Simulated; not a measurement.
# Cr2C: symmetry broken, then relaxed, part 3 of 4

This session takes Cr2C and sets out to relax the cell and disturb the structure and relax it again.

DFT PBE, scalar-relativistic, plane waves, PAW. Earlier steps stand in the parts before.

## 4. Zero of the scan

input.yaml

```yaml
crystal:
  lattice:
    - [2.8274702216, 0.0, 0.0]
    - [-1.4137351108, 2.4486610403, 0.0]
    - [0.0, 0.0, 4.2583774195]
  atoms:
    - { symbol: Cr, position: [0.6666666667, 0.3333333333, 0.2481306962] }
    - { symbol: Cr, position: [0.3333333333, 0.6666666667, 0.7518693038] }
    - { symbol: C, position: [0.0, 0.0, 0.5] }
basis:
  ecutwfc: 420
kpoints:
  mp_grid: { grid: [12, 12, 8] }
hamiltonian:
  xc: pbe
scf:
  occupations: { method: gaussian, width: 0.15 }
output:
  forces: true
  stress: true
  eigenvalues: true
```

Command:

```bash
$ dft run input.yaml --threads 1 --pin off --max-ram 2560MiB --backend cpu --events-out ev --progress --plain --runs-dir out
```

Standard output:

```text
Warning: RAYON_NUM_THREADS=1 ignored (pool sized by the plan → 1); use --threads N
Engine: dft, aarch64-unknown-linux-gnu
Pseudopotentials: kind: paw
Pseudopotential: Cr, paw, valence charge 14, recommended cutoff 420 eV (normal), Cr.paw
Pseudopotential: C, paw, valence charge 4, recommended cutoff 420 eV (normal), C.paw
Functional definition: PBE
  parameter kappa = 0.804
  parameter beta = 0.06672455060314922
  exchange = pbe_x(kappa = kappa, mu = beta*pi^2/3)
  correlation = pbe_c(beta = beta)
Crystal: 3 atoms, lattice volume = 29.483 Å³
Basis set: ecut = 420 eV, 579 PW (Γ), exchange–correlation on 40×40×60 points (8 copies of the dense FFT grid, shifted against one another)
Bands: 20, of which v1, the nominal top of the filled ones, is band 16 counted from 1 (15 counted from 0)
Symmetry: 12 space group operations
Space group: P-3m1 (ITA 164), of the structure as read, at distance tolerance 3.1e-5 Å
k-points: 131 of 1152
Non-local potential: Cr, projectors of the file, l = 0: 3, l = 1: 2, l = 2: 3, l = 3: 1
Non-local potential: C, projectors of the file, l = 0: 2, l = 1: 2, l = 2: 1
PAW form: soft (Blöchl's): semilocal exchange-correlation on the pseudo side does not see the compensation charge
PAW one-centre angular grid: Cr, 590 points (default); XC on 64 Gauss nodes
PAW one-centre angular grid: C, 110 points (default); XC on 64 Gauss nodes
Initial density: superposition of atomic densities (neutral atoms: chi_scale 0, normalization atom), corrected by the library's trained network
Initial wavefunctions: pseudopotential atomic-orbital guess
Functional: x = pbe(κ = 0.804, μ = 0.2195149727645171), c = pbe(β = 0.06672455060314922)
SCF iter   1: F=—  HF=-7006.625142 eV  |F-HF|=—  |Δ(HF+E_count)|=         —  Δρ=1.03e-2  dr2=2.83e-2  ethr=1.77e-3  ⟨swp⟩=3.5  Hψ=9038  notcnv=0
preconditioner: auto → none  [metal: Δε(μ)=0.022 eV  Ē_g=5.396 eV  σ=0.150 eV  W_gap=0.08  n_scr=8 (ndim 8)  ℏωp=27.4 eV  f_vac=0.000  D(μ)=2.27/eV (n_scr^D=22)  sad-step TF]
SCF iter   2: F=—  HF=-7006.620756 eV  |F-HF|=—  |Δ(HF+E_count)|=   4.39e-3  Δρ=3.28e-3  dr2=2.85e-3  ethr=8.84e-5  ⟨swp⟩=1.4  Hψ=3918  notcnv=0
SCF iter   3: F=—  HF=-7006.620516 eV  |F-HF|=—  |Δ(HF+E_count)|=   2.41e-4  Δρ=9.22e-4  dr2=2.13e-4  ethr=8.92e-6  ⟨swp⟩=2.0  Hψ=3511  notcnv=0
SCF iter   4: F=—  HF=-7006.620528 eV  |F-HF|=—  |Δ(HF+E_count)|=   1.23e-5  Δρ=4.20e-4  dr2=9.72e-5  ethr=6.65e-7  ⟨swp⟩=2.0  Hψ=3712  notcnv=0
SCF iter   5: F=—  HF=-7006.620473 eV  |F-HF|=—  |Δ(HF+E_count)|=   5.50e-5  Δρ=1.30e-4  dr2=3.84e-6  ethr=3.04e-7  ⟨swp⟩=2.0  Hψ=3577  notcnv=0
SCF iter   6: F=—  HF=-7006.620474 eV  |F-HF|=—  |Δ(HF+E_count)|=   9.55e-7  Δρ=2.89e-5  dr2=2.10e-7  ethr=1.20e-8  ⟨swp⟩=2.0  Hψ=3551  notcnv=0
SCF iter   7: F=-7006.620474 eV  HF=-7006.620474 eV  |F-HF|=1.77e-10  |Δ(HF+E_count)|=   4.22e-8  Δρ=3.04e-6  dr2=1.87e-9  ethr=3.13e-10  ⟨swp⟩=4.8  Hψ=9306  notcnv=0
SCF 1 converged in 7 iterations: F = -7006.620474 eV  dr2 = 1.87e-9
SCF converged after 7 iterations
Free energy (F): -7006.620474 eV
Harris-Foulkes:  -7006.620474 eV  (|F-HF|=1.77e-10)
Internal energy: -7006.594775 eV  (E = F + TS)
E sigma→0 (E₀):  -7006.607625 eV
Entropy (-TS):   -0.025699 eV (-8.566 meV/atom)
Fermi energy:    17.840023 eV
--- Per-component energies (eV) ---
  E_band       = -306.973634
  E_kinetic    = 777.225802
  E_local      = -2631.151451  (includes V_loc(G=0)·N_el)
  E_nonlocal   = 182.915679
  E_hartree    = 1132.800542
  E_xc         = -329.366848
  E_vxc        = -418.618724  (∫ρ·V_xc dr)
  E_paw        = -2487.617505  (= ΣΔE_a)
  E_vpaw       = -482.949461  (= ΣTr[D̂ρ^β])
  E_aug_tail   = 0.000836  (compensation charges beyond the density's cutoff)
  E_ewald      = -3651.401830
  E_smearing   = -0.025699  (= −TS)
  E_closure    = -0.000000  (closes the sum)
  Σ components = -7006.620474   (vs F -7006.620474, Δ=0.00e0)
--- Forces (eV/Å), atoms counted from 1 ---
  atom   1  Cr     0.00000000    -0.00000000     0.00450717
  atom   2  Cr    -0.00000000     0.00000000    -0.00450717
  atom   3  C      0.00000000    -0.00000000     0.00000000
  max |Σ_I F_I| component: 8.32e-32 eV/Å
--- Stress (GPa, compression-positive) ---
        0.087996      -0.000000      -0.000000
        0.000000       0.087996       0.000000
       -0.000000       0.000000       0.018338
  P = ⅓ Tr σ = 0.0648 GPa (0.648 kbar)
--- Band table (eV; the first three rows and the last of 131) ---
  k-point 0: bands = ["-54.2435", "-54.1385", "-25.8345", "-25.4672", "-25.4672", "-25.3827", "-25.3827", "-25.2824", "4.1892", "11.2286", "13.9039", "13.9039", "15.3839", "16.9857", "16.9857", "17.0314", "17.0741", "17.0741", "18.2383", "18.2383"]
  k-point 1: bands = ["-54.2395", "-54.1425", "-25.8143", "-25.4640", "-25.4640", "-25.3859", "-25.3859", "-25.3040", "4.2453", "11.0857", "13.8615", "13.8615", "15.4239", "16.8925", "16.8925", "16.9444", "17.1783", "17.1783", "18.3512", "18.3512"]
  k-point 2: bands = ["-54.2282", "-54.1539", "-25.7565", "-25.4549", "-25.4549", "-25.3950", "-25.3950", "-25.3650", "4.3877", "10.7412", "13.7682", "13.7682", "15.5586", "16.6634", "16.6634", "16.7331", "17.5185", "17.5185", "18.5375", "18.5375"]
  k-point 130: bands = ["-54.1487", "-54.1487", "-25.7403", "-25.7403", "-25.6416", "-25.6183", "-25.3800", "-25.3800", "6.6255", "11.8962", "11.8962", "13.1117", "16.0205", "16.0205", "16.0602", "17.5527", "18.2604", "18.2604", "20.0022", "20.0022"]
```

It took 4.3 s on 1 thread of Arm Neoverse V1, shared host; peak memory 0.33 GiB.

The reference gives a free energy of -7006.6205 eV, pressure 0.06 GPa, largest force 0.005 eV/Å and gap on the mesh none (metal).

## 5. Changing settings: ecutrho_ratio 9, occupations.width 0.005

input.yaml, as its differences from that of step 4:

```diff
@@ -11,2 +11,3 @@
   ecutwfc: 420
+  ecutrho_ratio: 9
 kpoints:
@@ -16,6 +17,6 @@
 scf:
-  occupations: { method: gaussian, width: 0.15 }
+  occupations: { method: gaussian, width: 0.005 }
 output:
   forces: true
+  eigenvalues: true
   stress: true
-  eigenvalues: true
```

Command:

```bash
$ dft run input.yaml --threads 1 --pin off --max-ram 2560MiB --backend cpu --events-out ev --progress --plain --runs-dir out
```

Standard output, cut to the lines that bear on the results:

```text
Warning: RAYON_NUM_THREADS=1 ignored (pool sized by the plan → 1); use --threads N
[...]
[... 4 set-up lines as earlier in the session ...]
[...]
Crystal: 3 atoms, lattice volume = 29.483 Å³
[...]
--- Stress (GPa, compression-positive) ---
        0.141644      -0.000000      -0.000000
        0.000000       0.141644      -0.000000
       -0.000000       0.000000      -0.374781
  P = ⅓ Tr σ = -0.0305 GPa (-0.305 kbar)
--- Band table (eV; the first three rows and the last of 131) ---
  k-point 0: bands = ["-54.2446", "-54.1396", "-25.8356", "-25.4681", "-25.4681", "-25.3836", "-25.3836", "-25.2836", "4.1896", "11.2281", "13.9041", "13.9041", "15.3846", "16.9850", "16.9850", "17.0308", "17.0734", "17.0734", "18.2376", "18.2376"]
[...]
```

Wall time 4.3 s (1 thread of Arm Neoverse V1, shared host); peak memory 0.37 GiB.

```
    run     ending       energy change  pressure (GPa)  gap (eV)  force (eV/Å)  cycles   time
 step 4  converged                   0             0.1      0.00          0.00       7  4.3 s
variant  converged  0.0 meV/atom (σ→0)             0.0      0.00          0.00       6  4.3 s
```

Changing the numerical grids and smearing leaves the energy as it was (0.0 meV/atom).

## 6. The disturbance

All atoms moved at random, sigma 0.02 Å a component. Displacements in the unstrained cell, with the mean shift removed:

```
atom  ux (Å)  uy (Å)  uz (Å)
 Cr1  -0.003  -0.026   0.009
 Cr2   0.008   0.029  -0.002
  C3  -0.005  -0.003  -0.007
```

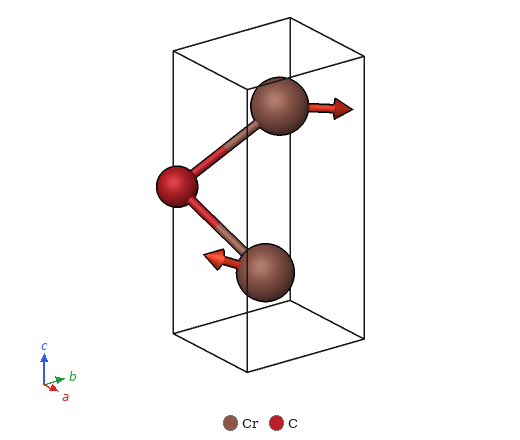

The displacements as arrows, enlarged. Each atom of the cell is drawn once.

## 7. The disturbed cell, one point

input.yaml

```yaml
crystal:
  lattice:
    - [2.8274702216, 0.0, 0.0]
    - [-1.4137351108, 2.4486610403, 0.0]
    - [0.0, 0.0, 4.2583774195]
  atoms:
    - { symbol: Cr, position: [0.6603759199, 0.3227459933, 0.2502744713] }
    - { symbol: Cr, position: [0.3420666725, 0.678348364, 0.7513635628] }
    - { symbol: C, position: [-0.0024425925, -0.0010943573, 0.4983619659] }
basis:
  ecutwfc: 420
kpoints:
  mp_grid: { grid: [12, 12, 8] }
hamiltonian:
  xc: pbe
scf:
  occupations: { method: gaussian, width: 0.15 }
output:
  forces: true
  stress: true
  eigenvalues: true
```

Command:

```bash
$ dft run input.yaml --threads 1 --pin off --max-ram 2560MiB --backend cpu --events-out ev --progress --plain --runs-dir out
```

Standard output, cut to the lines that bear on the results:

```text
Warning: RAYON_NUM_THREADS=1 ignored (pool sized by the plan → 1); use --threads N
[...]
[... 4 set-up lines as earlier in the session ...]
[...]
Crystal: 3 atoms, lattice volume = 29.483 Å³
[...]
--- Stress (GPa, compression-positive) ---
        1.785046       0.180851      -0.650621
        0.180851      -0.015348      -2.990181
       -0.650621      -2.990179       0.906887
  P = ⅓ Tr σ = 0.8922 GPa (8.922 kbar)
--- Band table (eV; the first three rows and the last of 580) ---
  k-point 0: bands = ["-54.2466", "-54.1410", "-25.8391", "-25.4835", "-25.4583", "-25.3881", "-25.3852", "-25.2840", "4.1830", "11.2087", "13.8260", "13.8789", "15.3898", "16.9080", "16.9622", "16.9645", "17.1267", "17.1574", "18.1294", "18.3836"]
[...]
```

It took 37 s on 1 thread of Arm Neoverse V1, shared host; peak memory 0.6 GiB.

(Continued in part 4 of 4.)
